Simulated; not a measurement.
# How TaC expands on heating

TaC, cubic, space group Fm3̄m (No. 225), with a = 4.414 Å. Computed with LDA phonons from the program in the quasi-harmonic approximation.

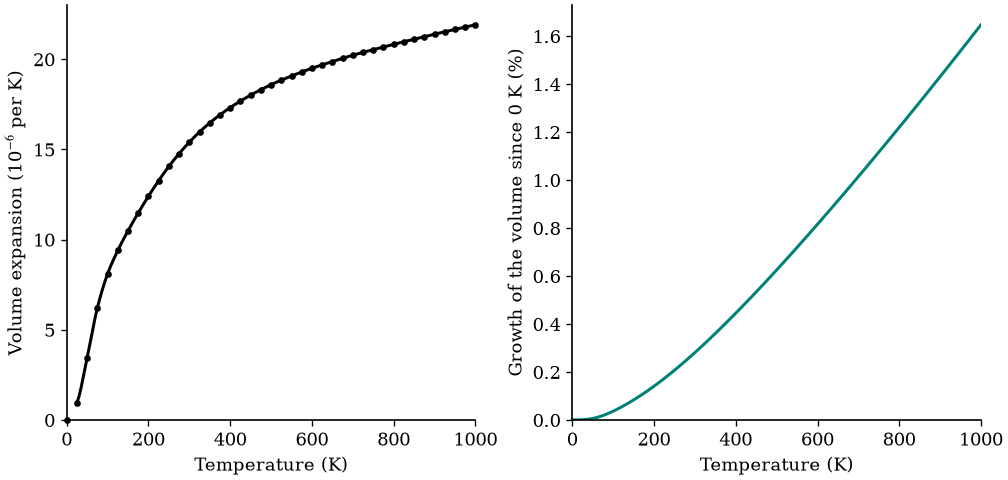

At 300 K the volume grows by 15.4 × 10⁻⁶ per kelvin, which is 5.1 × 10⁻⁶ for a length. From 0 to 1000 K the volume grows by 1.65 % in all. These are quasi-harmonic values: phonons at several volumes, no other anharmonic effects.

The run (DFPT phonons, LDA, TaC, 2 atoms, k-mesh 16×16×16, cutoff 420 eV, q-mesh 4×4×4) took 2.3 min on 8 threads of Arm Neoverse V1, shared host.
